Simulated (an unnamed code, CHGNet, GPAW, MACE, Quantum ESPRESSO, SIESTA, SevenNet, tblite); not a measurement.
**Running CsCl-type MgTl, displaced supercell (54 atoms) with GPAW**

Wanted: GPAW inputs and outputs for CsCl-type MgTl, displaced supercell (54 atoms), checked against a plane-wave reference.

Main program and level: GPAW 26.7.0; the method is named at each step.

The database entry behind the starting cell differs from later determinations by our own check (0.1 to 0.3 % short, probably kX units), so it need not match the best structure at ambient conditions.

## Step 1: The starting structure

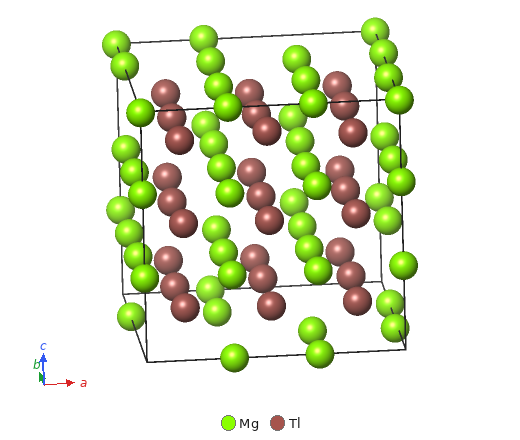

The starting structure, seen slightly off an axis (magnesium green, thallium brown). Some periodic images of atoms are drawn too.

The cell holds 54 atoms: 27 Mg and 27 Tl. Its edges and angles: a = 10.884 Å, b = 10.884 Å, c = 10.884 Å, α = 90.0°, β = 90.0°, γ = 90.0°. It derives from MgTl (CsCl-type), repeated 3×3×3. CsCl-type MgTl (a = 3.628 Å), 3 x 3 x 3 conventional cells; every coordinate displaced by a Gaussian of 0.05 Å. Then every atom was moved at random, 0.03 Å r.m.s. a Cartesian component.

The yardstick, on the same geometry:

* method: Kohn-Sham DFT, PBE, PAW, plane waves (unnamed code); cutoff 420 eV, Γ point, fermi-dirac smearing of 0.05 eV; PAW set soft_2
* r.m.s. force component: 0.1291 eV/Å
* longest force: 0.5555 eV/Å
* pressure: 6.026 GPa
* SCF cycles: 8
* time: 17 s on 4 threads of Arm Neoverse V1, shared host
* CPU time: 61 s

## Step 2: PBE, grid h 0.24 Å

Method: Kohn-Sham DFT, PBE, PAW, finite differences on a real-space grid.

Contents of run.py:

```python
import numpy as np
from ase.io import read
from gpaw import GPAW, FermiDirac
from ase.parallel import parprint as print

atoms = read("structure.xyz")
atoms.calc = GPAW(
    mode="fd",
    h=0.24,
    xc="PBE",
    kpts={"size": (1, 1, 1), "gamma": True},
    occupations=FermiDirac(0.05),
    maxiter=200,
    symmetry={"point_group": False},
    nbands=367,
    txt="gpaw.txt",
)
energy = atoms.get_potential_energy(force_consistent=True)
forces = atoms.get_forces()
print(f"energy {energy:.6f} eV")
print("forces (eV/A)")
for i, (a, f) in enumerate(zip(atoms, forces)):
    print(f"{i:4d} {a.symbol:2s} {f[0]:10.5f} {f[1]:10.5f} {f[2]:10.5f}")
print(f"Fermi level {atoms.calc.get_fermi_level():.4f} eV")
for k in range(len(atoms.calc.get_ibz_k_points())):
    for s in range(atoms.calc.get_number_of_spins()):
        e = atoms.calc.get_eigenvalues(kpt=k, spin=s)
        n = np.searchsorted(e, atoms.calc.get_fermi_level())
        print(f"k {k} spin {s} levels about the Fermi level:", np.round(e[max(n - 6, 0):n], 4).tolist(), "|", np.round(e[n:n + 6], 4).tolist())
```

Contents of structure.xyz:

```xyz
54
Lattice="10.88400 0.00000 0.00000 0.00000 10.88400 0.00000 0.00000 0.00000 10.88400" Properties=species:S:1:pos:R:3 pbc="T T T"
Mg 0.00599 0.01339 10.83328
Tl 1.81197 1.73578 1.80914
Mg 10.88019 10.86713 3.65594
Tl 1.83863 1.83874 5.43721
Mg 10.88150 0.05801 7.27530
Tl 1.76985 1.82351 9.06049
Mg 10.76613 3.57246 10.85004
Tl 1.72228 5.48543 1.70411
Mg 0.05486 3.64135 3.60478
Tl 1.70160 5.47258 5.38878
Mg 10.87616 3.62154 7.25854
Tl 1.78367 5.49620 9.03720
Mg 0.01861 7.25484 0.01132
Tl 1.78955 9.04939 1.87455
Mg 0.01393 7.16472 3.65245
Tl 1.84027 9.10566 5.46867
Mg 10.85853 7.26017 7.27672
Tl 1.86606 9.12721 9.08955
Mg 3.67988 0.00729 0.00218
Tl 5.44907 1.89795 1.65524
Mg 3.67607 0.07031 3.59324
Tl 5.45408 1.81665 5.39694
Mg 3.66443 10.86724 7.16407
Tl 5.45060 1.82100 9.27186
Mg 3.61980 3.59216 10.80727
Tl 5.43177 5.53223 1.85518
Mg 3.64723 3.60990 3.59716
Tl 5.44385 5.51427 5.43275
Mg 3.65681 3.67531 7.25810
Tl 5.33098 5.39074 9.02784
Mg 3.63656 7.33843 0.00457
Tl 5.42654 9.08651 1.76027
Mg 3.68119 7.16603 3.62938
Tl 5.38638 9.08520 5.50915
Mg 3.67455 7.28118 7.30480
Tl 5.38029 9.08324 8.93794
Mg 7.28009 0.09219 10.84656
Tl 9.06517 1.84799 1.69518
Mg 7.29369 10.86289 3.61860
Tl 9.10795 1.87673 5.48477
Mg 7.33636 10.87410 7.29816
Tl 9.05701 1.78258 9.02610
Mg 7.29870 3.65648 0.00261
Tl 9.13385 5.44962 1.80827
Mg 7.24319 3.55700 3.59139
Tl 8.99693 5.42774 5.53343
Mg 7.19378 3.55047 7.19062
Tl 9.05092 5.40510 9.20493
Mg 7.24853 7.23830 10.83034
Tl 9.01369 9.09979 1.86193
Mg 7.28999 7.22360 3.56549
Tl 9.09609 9.07867 5.41566
Mg 7.29848 7.26072 7.25832
Tl 9.07704 9.07432 9.08629
```

Started as:

```
$ OMP_NUM_THREADS=1 mpirun -np 2 gpaw python run.py > output.txt
```

Log:

```text
energy -115.904216 eV
forces (eV/A)
   0 Mg   -0.08874   -0.02621    0.12025
   1 Tl   -0.02590    0.01822   -0.06938
   2 Mg   -0.10817    0.13319    0.00786
   3 Tl    0.11553   -0.02495   -0.01417
   4 Mg   -0.05645   -0.03923   -0.08263
   5 Tl    0.21310   -0.00775   -0.02881
   6 Mg    0.24340    0.07054    0.06098
   7 Tl    0.21363   -0.15372   -0.02348
   8 Mg   -0.18549   -0.10883   -0.00926
   9 Tl    0.10831    0.11689    0.04020
  10 Mg   -0.02829    0.03912    0.02720
  11 Tl    0.05088   -0.04502   -0.08682
  12 Mg   -0.12588    0.21706   -0.12680
  13 Tl    0.07742   -0.04523   -0.03510
  14 Mg   -0.19124    0.23771    0.05896
  15 Tl   -0.00372   -0.22339   -0.00003
  16 Mg   -0.03136    0.03678   -0.04935
  17 Tl   -0.09256   -0.09533   -0.07686
  18 Mg   -0.13687   -0.03948    0.05070
  19 Tl    0.05900   -0.08310    0.35429
  20 Mg    0.03091   -0.03130    0.04983
  21 Tl    0.08858   -0.07336    0.10404
  22 Mg   -0.04909    0.32814    0.13807
  23 Tl    0.05287   -0.04955   -0.51538
[...]
46 Mg   -0.00889    0.11174    0.13240
  47 Tl   -0.03100   -0.01948   -0.16907
  48 Mg   -0.07087    0.05171    0.02577
  49 Tl    0.14986   -0.04232   -0.11368
  50 Mg   -0.01618    0.04756    0.14858
  51 Tl    0.10197   -0.17601    0.00072
  52 Mg   -0.04273   -0.01805    0.06160
  53 Tl    0.08447   -0.16653   -0.02662
Fermi level 5.9736 eV
k 0 spin 0 levels about the Fermi level: [5.5522, 5.56, 5.5905, 5.6054, 5.6283, 5.9575] | [5.9956, 6.0132, 6.0247, 6.0316, 6.053, 6.0642]
```

gpaw.txt:

```text
Input parameters:
  mode=FD(),
  h=0.24,
  kpts=MonkhorstPack(size=(1, 1, 1), gamma=True),
  maxiter=200,
  nbands=367,
  occupations=Occupations(name='fermi-dirac', width=0.05, fixmagmom=False),
  symmetry=Symmetry(point_group=False),
  xc=XC(name='PBE')
Diagonalizing LCAO Hamiltonian
Converting LCAO to fd mode
        .--------------------------.
       /|                          |
      / |               Mg         |
     /  |  Tl       Tl       Tl    |
    /   |        Mg       Mg       |
   /    |   Mg                Mg   |
  /     |Tl       Tl       Tl      |
 Mg     |      Mg  Mg   Mg       Mg|
 |     Tl  Tl   Tl  Tl   Tl  Tl    |
 |      |   Mg       Mg   Mg  Mg   Mg
 |      |Tl       Tl       Tl      |
 |    Mg|      Mg       Mg  Mg     |
 |     Tl  Tl   Tl  Tl   Tl  Tl    |
 | Mg   .---Mg-------Mg------------.
 |     / Tl       Tl       Tl     /
 |    Mg       Mg                /
 |   /    Mg                    /
 |  /  Tl       Tl       Tl    /
[... lines left out ...]
  Converge bands: occupied
[... lines left out ...]
  Fermi-Dirac:
[... lines left out ...]
xc functional:
  name: PBE with 2 nearest neighbor stencil
interpolation: tri-quintic # 5. degree polynomial
convergence criteria:
- Maximum [total energy] change in last 3 cyles: 0.0005 eV / valence electron
- Maximum integral of absolute [dens]ity change: 0.0001 electrons / valence electron
- Maximum integral of absolute [eigenst]ate change: 4e-08 eV^2 / valence electron
maximum number of iterations: 200
SCF iterations
|iter     |      energy | eigst |  dens |
|---------|-------------|-------|-------|
|iter:   1| -115.989714 | +0.63 |       |
|iter:   2| -116.866765 | -0.45 | -1.53 |
|iter:   3| -116.458191 | -1.05 | -1.56 |
|iter:   4| -116.291909 | -1.38 | -1.76 |
|iter:   5| -115.638844 | -1.77 | -1.89 |
|iter:   6| -115.690912 | -2.19 | -2.51 |
|iter:   7| -115.625904c| -2.69 | -2.42 |
|iter:   8| -115.629249c| -3.08 | -2.78 |
|iter:   9| -115.634723c| -3.39 | -2.95 |
|iter:  10| -115.626781c| -3.74 | -2.92 |
|iter:  11| -115.627443c| -4.17 | -3.45 |
|iter:  12| -115.627555c| -4.49 | -3.64 |
|iter:  13| -115.627351c| -4.78 | -3.74 |
|iter:  14| -115.627436c| -5.12 | -4.08c|
|iter:  15| -115.627560c| -5.40 | -4.31c|
|iter:  16| -115.627496c| -5.69 | -4.31c|
[...]
|iter:  21| -115.627482c| -6.97 | -5.51c|
|iter:  22| -115.627484c| -7.22 | -5.32c|
|iter:  23| -115.627484c| -7.46c| -5.47c|
Converged in 23 steps
Energy contributions relative to reference atoms: (reference = -14998354.879328)
Energy contributions:
  Kinetic:         150.585012
  Coulomb:         -94.887595
  Zero:              8.031660
  External:          0.000000
  Xc:             -179.079830
  Entropy:          -0.553463
  Spinorbit:         0.000000
  ----------------------------
  Free energy:    -115.904216
  Extrapolated:   -115.627484
dipole moment: (13.876262, -12.053355, 11.588139)  # |e|*Ang
Fermi level: 5.974
Eigenvalues  # (at kpt = [0.000, 0.000, 0.000])
| band index |      eig [eV] | occ [0-2] |
|------------|---------------|-----------|
|          0 |       -70.105 |     2.000 |
|        ... |               |           |
|        301 |         5.501 |     2.000 |
|        302 |         5.529 |     2.000 |
[...]
|        316 |         6.089 |     0.181 |
|        ... |               |           |
|        366 |        10.586 |     0.000 |
Gap: 0.038 eV
Transition (v -> c):
  (s=0, k=0, n=308, [0.00, 0.00, 0.00]) -> (s=0, k=0, n=309, [0.00, 0.00, 0.00])
No difference between direct/indirect transitions
```

Hardware: 2 MPI ranks of Arm Neoverse V1, shared host.

Banners, paths, timers and routine set-up lines are dropped from the logs unmarked, and long logs keep their key lines alone; longer cuts are marked.

Against the reference:

| Item | Value |
| --- | --- |
| r.m.s. force component | 0.124 eV/Å |
| r.m.s. difference of force components | 25.05 meV/Å |
| longest difference of force vectors | 95.69 meV/Å |
| force difference over r.m.s. force | 19.41 % |
| slope of forces against the reference's | 0.9425 |
| correlation of force components | 0.9812 |

This is a coarse setting, run to see what it loses.

Length of the force difference by element (eV/Å):

```
element  atoms   mean   most
     Mg     27  0.010  0.021
     Tl     27  0.056  0.096
```

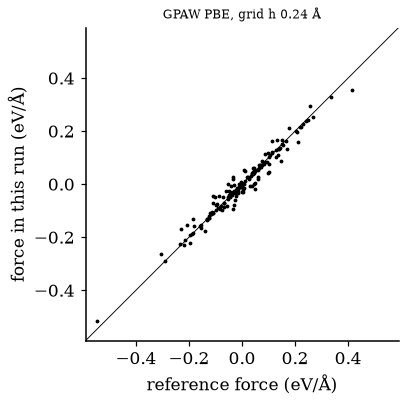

Force components against those of the reference; the line marks equality.

A closer look about Tl42, picked at random: 15 atoms, nearest first, numbered in the order of the input, with positions taken from that point.

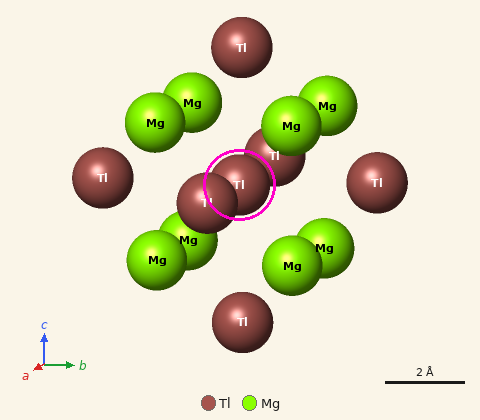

The atoms of the table, within 3.6 Å (arrows a, b, c point along x, y, z); some may hide others; the central atom is ringed.

```
atom      x      y      z  distance (Å)  bonds      Fx      Fy  Fz (eV/Å)
Tl42   0.00   0.00   0.00          0.00     14   0.077   0.065      0.001
Mg41  -1.72  -1.79  -1.73          3.03     14  -0.229   0.118     -0.114
Mg37  -1.78  -1.69   1.82          3.05     14  -0.019  -0.292      0.072
 Mg5   1.82  -1.72  -1.75          3.06     14  -0.056  -0.039     -0.083
 Mg7   1.71   1.79   1.82          3.07     14   0.243   0.071      0.061
 Mg1   1.83  -1.77   1.81          3.12     14  -0.089  -0.026      0.120
Mg11   1.82   1.84  -1.77          3.13     14  -0.028   0.039      0.027
Mg47  -1.86   1.77  -1.84          3.16     14  -0.009   0.112      0.132
Mg43  -1.76   1.87   1.86          3.17     14  -0.130   0.127      0.001
Tl40   0.05   0.09  -3.54          3.54     14   0.021  -0.098     -0.133
Tl38   0.01   0.07   3.55          3.55     14   0.131  -0.048      0.087
Tl54   0.02  -3.59   0.06          3.59     14   0.084  -0.167     -0.027
 Tl6   3.60   0.04   0.03          3.60     14   0.213  -0.008     -0.029
Tl24  -3.61   0.04   0.25          3.61     14   0.053  -0.050     -0.515
Tl48  -0.01   3.62   0.18          3.63     14  -0.031  -0.019     -0.169
```

Atoms are counted from 1 here, from 0 in the log.

Forces lie 19 % from the reference's.

The difference per atom is largest on Tl (0.056 eV/Å on average, against 0.010 on Mg).

Further runs of this program without a result: GPAW PBE, LCAO dzp, h 0.2 Å (cut off at its time limit); GPAW PBE, LCAO dzp, h 0.25 Å (cut off at its time limit); GPAW PBE, LCAO szp(dzp), h 0.2 Å (cut off at its time limit); GPAW PBE, LCAO dzp, h 0.2 Å, other mixer settings (cut off at its time limit).

## Step 3: What came out

| Property | Result |
| --- | --- |
| force difference from the reference | GPAW PBE, grid h 0.24 Å (coarse), 19 % |

What this shows: Runs with settings chosen to be coarse differ by 19 % (GPAW PBE, grid h 0.24 Å), their programs' other errors included. The electron count is odd in unnamed-code plane waves (reference) and GPAW PBE, grid h 0.24 Å, and they have no spin polarisation, so the unpaired electron is spread evenly over both spins. The reference's pressure of 6.0 GPa says that the cell would expand at this level of theory. The electron count is odd and the run has no spin polarisation, so levels at the top are partly filled by construction. The electronic-structure runs sample only Γ, in a cell whose shortest periodic width is 11 Å, which is coarse for a cell with partly filled levels. Spin–orbit coupling is left out, which matters for the levels of the heavy elements.

[Also dropped from logs without a mark: logging warnings of Python, and SIESTA's first energy breakdown and zero terms.]

[Logs are printed without paths, hosts, clocks, repeated set-up lines and the standing remarks that a program may print on its own settings, such as how far it seeks lower states.]

[Hosts, paths, dates, database ids (printed as entryN), source tags and the programs' standing remarks are cut or masked in the printed files.]

[This study's Quantum ESPRESSO runs used version 7.5.]
